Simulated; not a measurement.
**EuGa2: exchange against strain, a fit and a prediction**

One exchange coupling of EuGa2 was computed for several values of isotropic strain. Fit a simple law to all rows but one, and predict the row left out.

Calculated with an electronic-structure code; PBEsol with U = 6 eV on Eu f; plane-wave spin-polarised DFT, collinear, default PAW files, exchange couplings from one run's states.

## 1. Set-up

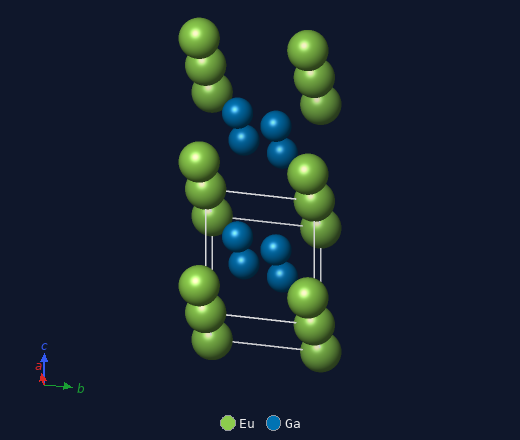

Start, viewed from a free direction; europium green, gallium blue. 2×1×2 cells are drawn. Some periodic images of atoms are drawn too.

## 2. The reference run

Contents of input.yaml:

```yaml
crystal:
  lattice:
    - [4.345, 0.0, 0.0]
    - [-2.1725, 3.7628803794, 0.0]
    - [0.0, 0.0, 4.52]
  atoms:
    - { symbol: Eu, position: [0.0, 0.0, 0.0], spin: 7.0 }
    - { symbol: Ga, position: [0.3333333333, 0.6666666667, 0.5] }
    - { symbol: Ga, position: [0.6666666667, 0.3333333333, 0.5] }
magnetization:
  spin_polarized: true
kpoints:
  mp_grid: { grid: [10, 10, 10] }
  band_path:
    path:
      - [0.0, 0.0, 0.0]
      - [0.5, 0.0, 0.0]
      - [0.3333333333, 0.3333333333, 0.0]
      - [0.0, 0.0, 0.0]
      - [0.0, 0.0, 0.5]
      - [0.5, 0.0, 0.5]
      - [0.3333333333, 0.3333333333, 0.5]
    npoints: 11
hamiltonian:
  xc: pbesol
  hubbard:
    sites: [{ species: Eu, l: f, u_eff: 6.0 }]
    projectors: ortho-atomic
scf:
  occupations: { method: fermi_dirac, width: 0.1 }
  lower_state_search: "off"
output:
  write_bands: true
  eigenstates:
    nscf_kmesh: { grid: [10, 10, 10] }
    top_band: c66
    exchange_couplings: { magnetic: [{ species: Eu }] }
checkpoint:
  read: ground.run
```

The run is started by

```sh
$ dft run input.yaml --threads 4 --pin off --max-ram 8192MiB --backend cpu --events-out ev --progress --plain --runs-dir out
```

Numbers of over 12 decimals in the logs are rounded to 6 here.

Output:

```text
Engine: dft, aarch64-unknown-linux-gnu
Pseudopotentials: kind: paw
Pseudopotential: Eu, paw, valence charge 17, recommended cutoff 420 eV (normal), Eu.paw
Pseudopotential: Ga, paw, valence charge 13, recommended cutoff 420 eV (normal), Ga.paw
Functional definition: PBEsol
  exchange = pbesol_x
  correlation = pbesol_c
Crystal: 3 atoms, lattice volume = 73.901 Å³
Basis set: ecut = 420 eV, 1461 PW (Γ)
[...]
k-point 0 ↑: bands = [... 18 lower, 7.8223, 7.8628, 7.8628, 7.9056, 9.2995, 9.2995, 9.5169, 9.7469, ... 4 higher]
  k-point 1 ↑: bands = [... 18 lower, 7.8282, 7.8459, 7.8459, 7.9056, 8.6563, 9.3836, 9.3836, 10.5820, ... 4 higher]
  k-point 2 ↑: bands = [... 18 lower, 7.8068, 7.8442, 7.8442, 7.9056, 8.0095, 9.6208, 9.6208, 10.6866, ... 4 higher]
  k-point 83 ↓: bands = [... 18 lower, 9.3852, 13.3143, 13.9599, 14.9006, 15.3633, 16.0812, 16.5931, 16.7259, ... 4 higher]
Occupation matrices written to <dir>
[key lines of the parts left out:]
SCF converged after 2 iterations
Magnetization: 7.2614 μB (25.1307 up, 17.8693 down)
Free energy (F): -16152.135669 eV
Fermi energy:    9.498896 eV
```

It took 5.4 min on 4 threads of Arm Neoverse V1, shared host; peak memory 2.8 GiB; 21 min of CPU time.

The state is ferromagnetic, the couplings are taken by the formula for constrained moments, and E = −Σ J_ij e_i·e_j over ordered pairs of unit vectors. The series follows the Eu–Eu pairs at 4.52 Å that are the strongest in this run. The other runs scale the cell and the atoms with it by 1 + ε, without relaxing, and converge the same order anew.

## 3. The series

| strain ε (%) | J (meV) | mean-field temperature (K) | largest moment (μB) | cheapest rotation on the mesh | gap |
| --- | --- | --- | --- | --- | --- |
| -4 | 1.309 | 66.2 | 6.94 | not negative | none |
| -2 | 1.108 | 54.9 | 6.96 | not negative | none |
| 0 | 0.9336 | 47.1 | 6.97 | not negative | none |
| +2 | ? | ? | ? | ? | ? |
| +4 | 0.666 | 35.1 | 7.00 | not negative | none |

The cheapest rotation is the lowest energy of a small turn of the moments; a negative one marks a state that is not the lowest by its couplings. Wanted: J at strain ε = +2 %.

## 4. The fit

J is a net of several terms, and no law is assured; as a first guess try a power of the distance, |J| ∝ d^(−n), a straight line of ln|J| against ln(1 + ε): ln|J| = a + b ln(1 + ε), with n = −b.

| x = ln(1 + ε) | y = ln\|J\| | x − x̄ | y − ȳ | fit |
| --- | --- | --- | --- | --- |
| -0.04082 | 0.2693 | -0.0354 | 0.295 | 0.2735 |
| -0.02020 | 0.1026 | -0.0148 | 0.128 | 0.09900 |
| 0 | -0.06871 | 0.00545 | -0.0429 | -0.07197 |
| 0.03922 | -0.4065 | 0.0447 | -0.381 | -0.4039 |

With x̄ = -0.005451 and ȳ = -0.02584, least squares gives b = Σ(x − x̄)(y − ȳ)/Σ(x − x̄)² = -8.463 and a = ȳ − b x̄ = -0.07197. At x = 0.01980 the line gives y = -0.2396, so J = 0.787 meV.

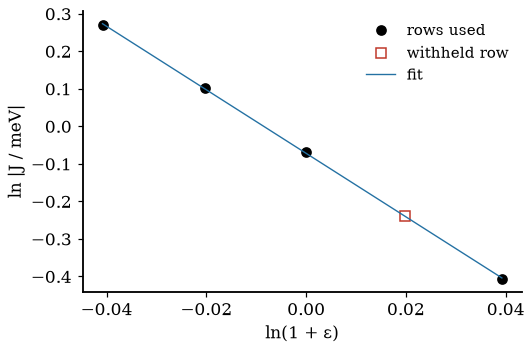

The straight-line fit, with the withheld run beside it.

## 5. Summary of results

```
J predicted by the fit                     : 0.787 meV
J of the withheld run                      : 0.787 meV
mean-field temperature of the withheld run : 40.8 K
largest moment of the withheld run         : 6.99 μB
its cheapest rotation and gap              : not negative, none
```

In words: The fit predicts 0.787 meV, and the withheld run gave 0.787 meV: a miss of under 1 %. The line holds the rows used within 1 % of J. The mean exponent is n = 8.5; between neighbouring rows it runs from 8.1 to 8.6.

Caveats: Leaving out the upper third of the empty bands moves the rigid couplings by up to 5.3 % in these runs, a measure of how firm the rows are. Computed site moments are counted inside spheres whose size follows the cell. Atoms were strained with the cell and not relaxed. Couplings of f moments are uncertain: rigid ones can be several times the constrained ones, and both can miss. Temperatures are mean-field values for classical spins, which lie above the model's own transition. Against total energies, these couplings put the other orders at 5.4 meV («antiferro q=(0,1/2,0) +−», self-consistent 5.2), 7.9 meV («antiferro q=(0,1/2,1/2) +−», self-consistent 8.3) and 8.0 meV («antiferro q=(0,0,1/2) +−», self-consistent 8.4) a magnetic atom above «ferro +» (free energies at a smearing of 0.1 eV; pairs out to 11.5 Å, the last 1 Å of which moves the sums by up to 0.28 meV; q in fractions of the reciprocal vectors of the smallest cell). The cell is a database entry; whether it is the phase that this substance takes at low temperature was not checked, so the results belong to this structure alone. Left out of this account: 1 Monte Carlo run that failed a check (kept pairs that miss the full mean field or do not join the spins in all directions, a cold end out of equilibrium, or a doubtful anisotropy). The program's own search for lower states was off in the run that this rests on. The 4f shell is half filled, so it carries no orbital moment to first order.

[Logs and program files are shortened in this print: banners, set-up blocks, solver, clock and traceback lines can be left out without a mark of their own.]

[Logs are printed without paths, hosts, clocks, repeated set-up lines and the standing remarks that a program may print on its own settings, such as how far it seeks lower states.]

[Hosts, paths, dates, database ids (printed as entryN), source tags and the programs' standing remarks are cut or masked in the printed files.]

[Where a cell is said to come from a database of computed structures, the database is the Materials Project.]
